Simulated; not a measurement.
# Zn₄HSe₄ (cell charge +1, with a compensating background) (distorted or defective cell): what the fields show

The calculation's input:

```
crystal:
  lattice:
    - [-3.9820046754, -3.9820046754, 0.0]
    - [-3.9820046754, 3.9820046754, 0.0]
    - [3.9820046754, 0.0, -5.2585263399]
  atoms:
    - { symbol: Zn, position: [1.0, 1.0, 1.0] }
    - { symbol: Zn, position: [0.5, 0.5, 1.0] }
    - { symbol: Zn, position: [1.0, 0.5, 1.0] }
    - { symbol: Zn, position: [0.5, 1.0, 1.0] }
    - { symbol: Se, position: [0.1101682683, 0.6101682683, 0.7203365366] }
    - { symbol: Se, position: [0.6101682683, 0.1101682683, 0.7203365366] }
    - { symbol: Se, position: [0.8898317317, 0.8898317317, 0.2796634634] }
    - { symbol: Se, position: [0.3898317317, 0.3898317317, 0.2796634634] }
    - { symbol: H, position: [1.1249792674, 0.1249792674, 0.7422074293] }
total_charge: 1
basis:
  ecutwfc: 420
kpoints:
  mp_grid: { grid: [6, 6, 6] }
hamiltonian:
  xc: lda
  pseudopotentials: { kind: paw, paw: { folder: soft_1 } }
scf:
  occupations: { method: gaussian, width: 0.05 }
output:
  forces: true
  stress: true
  eigenvalues: true
  write_density: true
  write_potential: true
  elf: true
  volumetric_format: npy
```

Command:

```sh
dft run input.yaml --threads 4 --pin off --max-ram 8192MiB --backend cpu --events-out ev --progress --plain --runs-dir out
```

A point of a scan over the structure, not its minimum; not relaxed (largest force 0.8 eV/Å); PAW files of the earlier set (soft_1).

The calculation used an electronic-structure code, DFT LDA, scalar-relativistic, plane waves, PAW.

In a PAW calculation such maps are meaningful between the atoms, not at the nuclei.

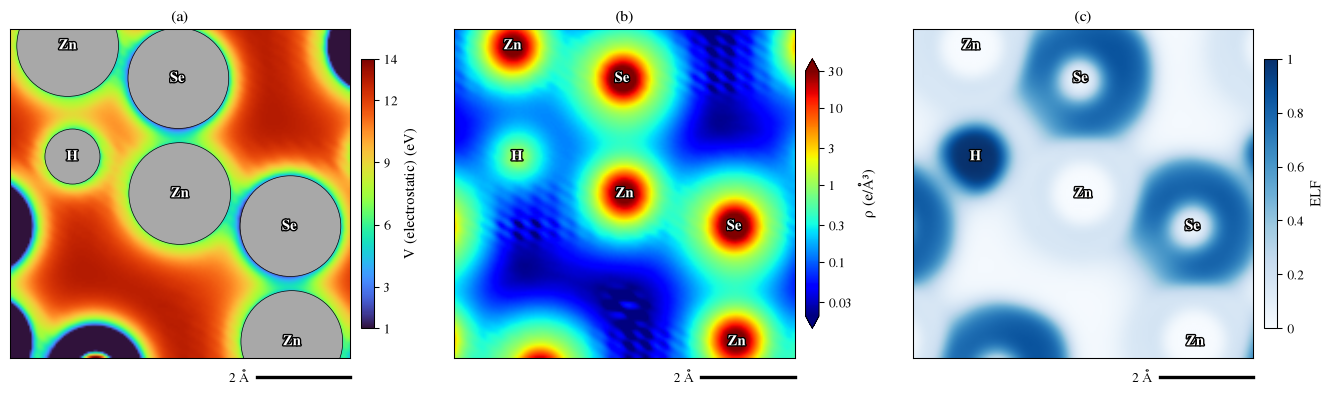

Figure 1. (a) electrostatic potential (local pseudopotential plus Hartree) felt by an electron; (b) valence pseudo-density; (c) ELF on the (11̄0) plane of the calculation cell. Grey discs cover the atomic cores in the potential map.

### Interpret the plot.

The plane passes through Zn, Se and H nuclei. Zn–H (2.38 Å): ρ is about 0.18 e/Å³ halfway; the ELF climbs to about 1 towards the hydrogen. Zn–Se (2.48 Å): the density is about 0.42 e/Å³ at the midpoint; the ELF is about 0.50 at the midpoint. Zn–H (2.43 Å): the density is about 0.17 e/Å³ at the midpoint; the ELF climbs to about 1 towards the hydrogen. The density dies away to nearly zero in the voids. Outside the cores the potential energy rises away from the atoms and is highest about 2.2 Å from the nearest atoms; its zero is arbitrary.

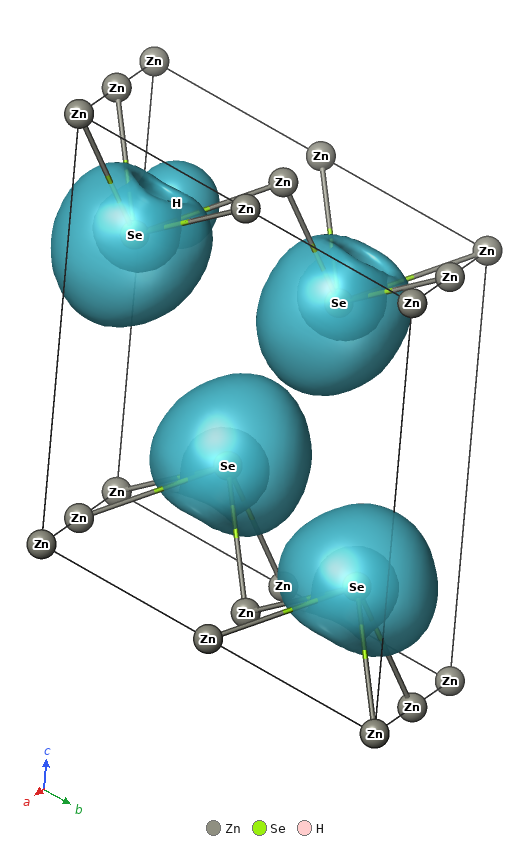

Figure 2. Isosurface of the electron localisation function at 0.7 (cyan), seen slightly off an axis. Core shells and regions of very low density are left out. Sticks mark near contacts.

### Where are the electrons localised?

At this value the surface marks out one region around a hydrogen nucleus and four regions wrapped around Se (the valence shell of each), counted in one cell of 9 atoms. Regions shared between cells count once. Profiles from the grid: Se–H (2.43 Å): the ELF climbs to about 1 towards the hydrogen.

### Does the calculation give a band gap?

It is metallic or semimetallic at this level of theory: no gap opens.

Cost: the LDA single point behind this (9 atoms in its input) took 54 s (wall time) on 4 threads of Arm Neoverse N1, with a peak memory of 0.86 GiB. The host was shared, and the program was a development build.
